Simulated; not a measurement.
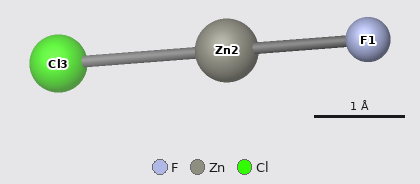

Fig. 1: The input geometry (ball-and-stick view, seen at a tilt; atoms are numbered from 1 in the order of the input). Sticks mark near contacts.

**Molecular dynamics of ZnClF**

- system: ZnClF, SMILES [F][Zn][Cl]
- method: RKS revPBE/6-31G*

The geometry comes from this level: PBE0-D4/def2-TZVP. Figures and captions count atoms from 1; the log counts them from 0 in places.

**Log**
```
Functional definition: revPBE
  name "revPBE"
  cite "Zhang & Yang, Phys. Rev. Lett. 80, 890 (1998) doi:10.1103/PhysRevLett.80.890"
  cite "Perdew, Burke & Ernzerhof, Phys. Rev. Lett. 77, 3865 (1996) doi:10.1103/PhysRevLett.77.3865"
  parameter kappa = 1.245
  parameter beta = 0.06672455060314922
  exchange = pbe_x(kappa = kappa, mu = beta*pi^2/3)
  correlation = pbe_c(beta = beta)
737 factors; their error is unknown
mean field evaluation 1: about -63640.0632 eV, gradient 6.1e1 eV
mean field evaluation 2: about -63573.4922 eV, gradient 2.1e2 eV
mean field evaluation 4: about -63645.1146 eV, gradient 1.4e1 eV
mean field evaluation 8: about -63645.4296 eV, gradient 1.5e-1 eV
mean field evaluation 16: about -63645.4114 eV, gradient 3.4e-5 eV
mean field -63645.41141825 eV, -2338.9257292113 hartree, gradient 3.4e-5 eV, S^2 0.000000; 0 other end points of the search recorded, 0 dependent functions left out
the calculation of the forces begins
reference -63645.41147099 eV, -2338.9257311497 hartree; 28, 28 occupied and 42, 42 virtual orbitals, 737 factors
md step     0: t =     0.00 fs  T =   200.0 K  F+E_penalty+E_count = -63645.41141825 eV  E_kin = 0.077556 eV  (26 SCF iters)
these checks for a lower state are left out or cut short: starts, cluster_reference, orbital_swaps, neighbouring_geometries, increment
737 factors; their error is unknown
mean field -63645.40678786 eV, -2338.9255590477 hartree, gradient 8.3e-6 eV, S^2 0.000000; 0 other end points of the search recorded, 0 dependent functions left out
[... from here on the field's lines of each further geometry are left out, up to the last ...]
md step     1: t =     2.00 fs  T =   192.4 K  F+E_penalty+E_count = -63645.40678786 eV  E_kin = 0.074622 eV  (28 SCF iters)
md step     2: t =     4.00 fs  T =   174.5 K  F+E_penalty+E_count = -63645.40139283 eV  E_kin = 0.067678 eV  (28 SCF iters)
md step     3: t =     6.00 fs  T =   125.5 K  F+E_penalty+E_count = -63645.39490534 eV  E_kin = 0.048677 eV  (28 SCF iters)
md step     4: t =     8.00 fs  T =    98.5 K  F+E_penalty+E_count = -63645.39022438 eV  E_kin = 0.038189 eV  (28 SCF iters)
md step     5: t =    10.00 fs  T =   110.4 K  F+E_penalty+E_count = -63645.39051221 eV  E_kin = 0.042795 eV  (28 SCF iters)
md step     6: t =    12.00 fs  T =   128.6 K  F+E_penalty+E_count = -63645.39476944 eV  E_kin = 0.049866 eV  (28 SCF iters)
md step     7: t =    14.00 fs  T =   122.0 K  F+E_penalty+E_count = -63645.40017091 eV  E_kin = 0.047306 eV  (28 SCF iters)
md step     8: t =    16.00 fs  T =   190.5 K  F+E_penalty+E_count = -63645.40467150 eV  E_kin = 0.073866 eV  (28 SCF iters)
md step     9: t =    18.00 fs  T =   197.6 K  F+E_penalty+E_count = -63645.40834933 eV  E_kin = 0.076613 eV  (28 SCF iters)
md step    10: t =    20.00 fs  T =   270.3 K  F+E_penalty+E_count = -63645.41132602 eV  E_kin = 0.104825 eV  (28 SCF iters)
md step    11: t =    22.00 fs  T =   270.0 K  F+E_penalty+E_count = -63645.41143891 eV  E_kin = 0.104700 eV  (28 SCF iters)
md step    12: t =    24.00 fs  T =   255.7 K  F+E_penalty+E_count = -63645.40598261 eV  E_kin = 0.099137 eV  (28 SCF iters)
md step    13: t =    26.00 fs  T =   276.9 K  F+E_penalty+E_count = -63645.39420154 eV  E_kin = 0.107363 eV  (28 SCF iters)
md step    14: t =    28.00 fs  T =   260.8 K  F+E_penalty+E_count = -63645.37677137 eV  E_kin = 0.101130 eV  (28 SCF iters)
md step    15: t =    30.00 fs  T =   190.8 K  F+E_penalty+E_count = -63645.36001237 eV  E_kin = 0.074002 eV  (28 SCF iters)
md step    16: t =    32.00 fs  T =   149.6 K  F+E_penalty+E_count = -63645.35005191 eV  E_kin = 0.058022 eV  (28 SCF iters)
md step    17: t =    34.00 fs  T =   190.5 K  F+E_penalty+E_count = -63645.34920977 eV  E_kin = 0.073867 eV  (28 SCF iters)
md step    18: t =    36.00 fs  T =   238.5 K  F+E_penalty+E_count = -63645.35546284 eV  E_kin = 0.092479 eV  (27 SCF iters)
md step    19: t =    38.00 fs  T =   288.4 K  F+E_penalty+E_count = -63645.36717042 eV  E_kin = 0.111838 eV  (28 SCF iters)
the calculation of the forces begins
reference -63645.38009775 eV, -2338.9245782041 hartree; 28, 28 occupied and 42, 42 virtual orbitals, 737 factors
737 factors; their error is unknown
mean field -63645.38004464 eV, -2338.9245762526 hartree, gradient 8.1e-6 eV, S^2 0.000000; 1 other end points of the search recorded, 0 dependent functions left out
the calculation of the forces begins
reference -63645.38009775 eV, -2338.9245782041 hartree; 28, 28 occupied and 42, 42 virtual orbitals, 737 factors
md step    20: t =    40.00 fs  T =   308.3 K  F+E_penalty+E_count = -63645.38004464 eV  E_kin = 0.119561 eV  (28 SCF iters)
```

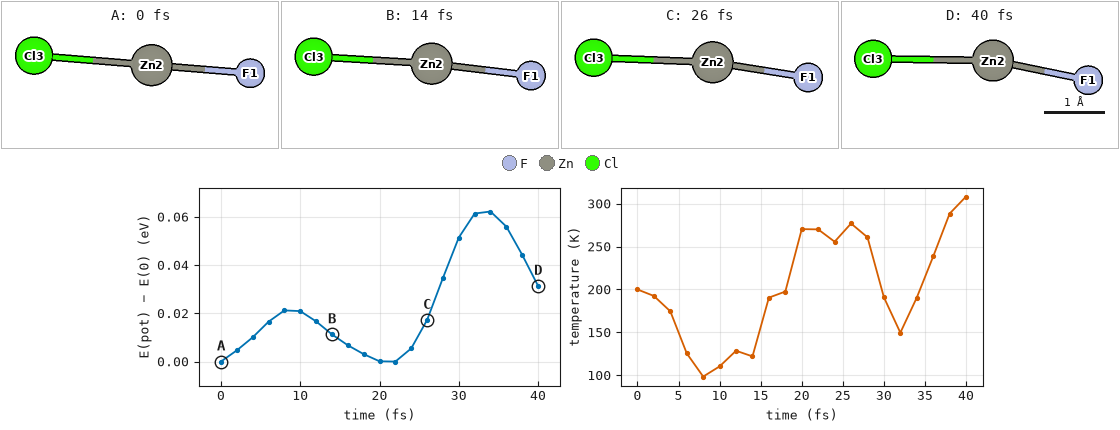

Fig. 2: Frames of the molecular dynamics (ball-and-stick, seen at a tilt) above the curves, on which the letters mark them. The trajectory kept here has 21 frames over 40 fs. The temperature starts at 200 K, ranges from 98 to 308 K and averages 245 K over the second half. The potential energy ends 0.031 eV above its first value. After an unweighted best fit of the last frame on the first, the root-mean-square displacement is 0.09 Å.

```
Total energy: -63645.38009775 eV, -2338.9245782041 hartree
Atom 0 at    -1.359304     0.832911    -0.797957 Å, force    -0.669552     0.335551    -0.341796 eV/Å
Atom 1 at    -0.107568    -0.052637    -0.081135 Å, force     1.108532    -0.428609     0.527630 eV/Å
Atom 2 at     1.662937    -0.821821     0.787082 Å, force    -0.438980     0.093058    -0.185834 eV/Å
Dipole moment:    -0.155017    -0.066419    -0.035701 e Å
```

**Trajectory as extended XYZ (Å, eV, eV/Å), 21 frames, from step=0 to step=20**
```
3
Properties=species:S:1:pos:R:3:forces:R:3 step=0 time_fs=0.0 energy=-63645.41142 temperature=200.0
F    -1.4967    0.7876   -0.7398    0.4156  -0.2252   0.2047
Zn   -0.0934    0.0271   -0.0486   -0.5045   0.2734  -0.2485
Cl    1.5792   -0.8795    0.7751    0.0889  -0.0482   0.0438
3
Properties=species:S:1:pos:R:3:forces:R:3 step=1 time_fs=2.0 energy=-63645.40679 temperature=192.4
F    -1.4958    0.8001   -0.7447    0.5605  -0.3148   0.2755
Zn   -0.0927    0.0244   -0.0509   -0.6383   0.3611  -0.3129
Cl    1.5777   -0.8801    0.7815    0.0778  -0.0463   0.0374
3
Properties=species:S:1:pos:R:3:forces:R:3 step=2 time_fs=4.0 energy=-63645.40139 temperature=174.5
F    -1.4939    0.8118   -0.7495    0.6822  -0.3948   0.3358
Zn   -0.0917    0.0215   -0.0531   -0.7508   0.4405  -0.3678
Cl    1.5772   -0.8791    0.7876    0.0686  -0.0457   0.0320
3
Properties=species:S:1:pos:R:3:forces:R:3 step=3 time_fs=6.0 energy=-63645.39491 temperature=125.5
F    -1.4922    0.8225   -0.7541    0.7961  -0.4720   0.3931
Zn   -0.0906    0.0185   -0.0550   -0.8647   0.5218  -0.4246
Cl    1.5770   -0.8775    0.7925    0.0686  -0.0497   0.0315
3
Properties=species:S:1:pos:R:3:forces:R:3 step=4 time_fs=8.0 energy=-63645.39022 temperature=98.5
F    -1.4902    0.8306   -0.7589    0.8646  -0.5225   0.4286
Zn   -0.0903    0.0164   -0.0576   -0.9235   0.5705  -0.4549
Cl    1.5774   -0.8752    0.7961    0.0589  -0.0480   0.0263
3
Properties=species:S:1:pos:R:3:forces:R:3 step=5 time_fs=10.0 energy=-63645.39051 temperature=110.4
F    -1.4861    0.8352   -0.7624    0.8536  -0.5258   0.4231
Zn   -0.0903    0.0145   -0.0613   -0.8932   0.5668  -0.4387
Cl    1.5785   -0.8715    0.7996    0.0396  -0.0410   0.0157
3
Properties=species:S:1:pos:R:3:forces:R:3 step=6 time_fs=12.0 energy=-63645.39477 temperature=128.6
F    -1.4798    0.8369   -0.7641    0.7768  -0.4893   0.3834
Zn   -0.0907    0.0123   -0.0655   -0.7890   0.5192  -0.3838
Cl    1.5801   -0.8675    0.8034    0.0122  -0.0299   0.0004
3
Properties=species:S:1:pos:R:3:forces:R:3 step=7 time_fs=14.0 energy=-63645.40017 temperature=122.0
F    -1.4730    0.8359   -0.7652    0.6658  -0.4301   0.3263
Zn   -0.0910    0.0100   -0.0696   -0.6461   0.4464  -0.3088
Cl    1.5824   -0.8633    0.8073   -0.0197  -0.0163  -0.0176
3
Properties=species:S:1:pos:R:3:forces:R:3 step=8 time_fs=16.0 energy=-63645.40467 temperature=190.5
F    -1.4650    0.8348   -0.7662    0.5455  -0.3661   0.2652
Zn   -0.0910    0.0067   -0.0735   -0.4994   0.3729  -0.2328
Cl    1.5857   -0.8585    0.8103   -0.0461  -0.0068  -0.0323
3
Properties=species:S:1:pos:R:3:forces:R:3 step=9 time_fs=18.0 energy=-63645.40835 temperature=197.6
F    -1.4554    0.8340   -0.7673    0.4052  -0.2917   0.1953
Zn   -0.0918    0.0021   -0.0769   -0.3388   0.2941  -0.1522
Cl    1.5895   -0.8528    0.8122   -0.0663  -0.0024  -0.0431
3
Properties=species:S:1:pos:R:3:forces:R:3 step=10 time_fs=20.0 energy=-63645.41133 temperature=270.3
F    -1.4445    0.8317   -0.7681    0.2079  -0.1816   0.0976
Zn   -0.0943   -0.0031   -0.0794   -0.1141   0.1772  -0.0413
Cl    1.5937   -0.8467    0.8132   -0.0938   0.0044  -0.0563
3
Properties=species:S:1:pos:R:3:forces:R:3 step=11 time_fs=22.0 energy=-63645.41144 temperature=270.0
F    -1.4313    0.8284   -0.7674   -0.0759  -0.0153  -0.0447
Zn   -0.0979   -0.0079   -0.0810    0.2069   0.0004   0.1182
Cl    1.5985   -0.8410    0.8131   -0.1310   0.0149  -0.0735
3
Properties=species:S:1:pos:R:3:forces:R:3 step=12 time_fs=24.0 energy=-63645.40598 temperature=255.7
F    -1.4177    0.8242   -0.7665   -0.3966   0.1796  -0.2083
Zn   -0.1015   -0.0126   -0.0824    0.5708  -0.2078   0.3013
Cl    1.6037   -0.8370    0.8117   -0.1742   0.0282  -0.0930
3
Properties=species:S:1:pos:R:3:forces:R:3 step=13 time_fs=26.0 energy=-63645.39420 temperature=276.9
F    -1.4039    0.8202   -0.7665   -0.7340   0.3909  -0.3834
Zn   -0.1051   -0.0170   -0.0841    0.9666  -0.4395   0.5028
Cl    1.6100   -0.8350    0.8090   -0.2325   0.0486  -0.1194
3
Properties=species:S:1:pos:R:3:forces:R:3 step=14 time_fs=28.0 energy=-63645.37677 temperature=260.8
F    -1.3898    0.8179   -0.7676   -1.0709   0.6086  -0.5619
Zn   -0.1086   -0.0210   -0.0859    1.3658  -0.6788   0.7084
Cl    1.6166   -0.8343    0.8051   -0.2949   0.0702  -0.1464
3
Properties=species:S:1:pos:R:3:forces:R:3 step=15 time_fs=30.0 energy=-63645.36001 temperature=190.8
F    -1.3778    0.8168   -0.7693   -1.3250   0.7781  -0.6997
Zn   -0.1109   -0.0254   -0.0875    1.6640  -0.8611   0.8637
Cl    1.6229   -0.8334    0.8009   -0.3390   0.0829  -0.1640
3
Properties=species:S:1:pos:R:3:forces:R:3 step=16 time_fs=32.0 energy=-63645.35005 temperature=149.6
F    -1.3693    0.8167   -0.7710   -1.4455   0.8617  -0.7667
Zn   -0.1115   -0.0299   -0.0882    1.8167  -0.9524   0.9426
Cl    1.6298   -0.8321    0.7975   -0.3712   0.0907  -0.1759
3
Properties=species:S:1:pos:R:3:forces:R:3 step=17 time_fs=34.0 energy=-63645.34921 temperature=190.5
F    -1.3635    0.8186   -0.7753   -1.4178   0.8470  -0.7551
Zn   -0.1112   -0.0343   -0.0878    1.8195  -0.9448   0.9412
Cl    1.6377   -0.8300    0.7949   -0.4017   0.0978  -0.1861
3
Properties=species:S:1:pos:R:3:forces:R:3 step=18 time_fs=36.0 energy=-63645.35546 temperature=238.5
F    -1.3591    0.8228   -0.7810   -1.2725   0.7523  -0.6785
Zn   -0.1103   -0.0396   -0.0866    1.6977  -0.8532   0.8706
Cl    1.6462   -0.8275    0.7923   -0.4252   0.1009  -0.1921
3
Properties=species:S:1:pos:R:3:forces:R:3 step=19 time_fs=38.0 energy=-63645.36717 temperature=288.4
F    -1.3575    0.8279   -0.7884   -1.0158   0.5776  -0.5374
Zn   -0.1092   -0.0459   -0.0842    1.4526  -0.6762   0.7286
Cl    1.6548   -0.8249    0.7893   -0.4369   0.0986  -0.1912
3
Properties=species:S:1:pos:R:3:forces:R:3 step=20 time_fs=40.0 energy=-63645.38004 temperature=308.3
F    -1.3593    0.8329   -0.7980   -0.6696   0.3356  -0.3418
Zn   -0.1076   -0.0526   -0.0811    1.1085  -0.4286   0.5276
Cl    1.6629   -0.8218    0.7871   -0.4390   0.0931  -0.1858
```

The run was set up as follows.

**The input**
```yaml
crystal:
  periodic: [false, false, false]
  atoms:
    - {symbol: F, position_ang: [-1.496672, 0.787605, -0.739786]}
    - {symbol: Zn, position_ang: [-0.093403, 0.027100, -0.048639]}
    - {symbol: Cl, position_ang: [1.579175, -0.879504, 0.775126]}
basis:
  gaussian: {orbitals: "6-31G*"}
hamiltonian: {xc: {name: revPBE}}
md: {timestep: 2 fs, n_steps: 20, ensemble: nvt_langevin, temperature: 300, initial_velocities: maxwell_boltzmann, friction: 0.01, seed: 704}
```

Launched with:
```bash
dft run in.yaml --threads 4 --pin off --events-out ev --progress --plain --max-ram 10444MiB
```

**Key numbers**

```json
{"quantity": "outcome", "value": "finished"}
{"quantity": "mean temperature over the second half", "value": "245 K"}
{"quantity": "trajectory", "value": "20 steps, 40 fs"}
{"quantity": "ensemble", "value": "nvt_langevin"}
{"quantity": "temperature in the input", "value": "300 K"}
{"quantity": "time step", "value": "2 fs"}
{"quantity": "potential energy (last step)", "value": "−63645.3801 eV"}
{"quantity": "SCF solution under orbital rotations (last step)", "value": "stable"}
{"quantity": "largest force (length of the vector) (last step)", "value": "1.300 eV/Å"}
{"quantity": "dipole moment (last step)", "value": "0.83 D"}
{"quantity": "hardware", "value": "4 threads of Arm Neoverse V1, 23 GiB of memory available, shared host"}
{"quantity": "wall time", "value": "11 s (CPU time 38 s)"}
{"quantity": "peak memory", "value": "0.3 GiB"}
```

**Notes**

So short a trajectory is not equilibrated. The logged temperature at the start can lie below the typed one, since it is counted over all degrees of freedom.
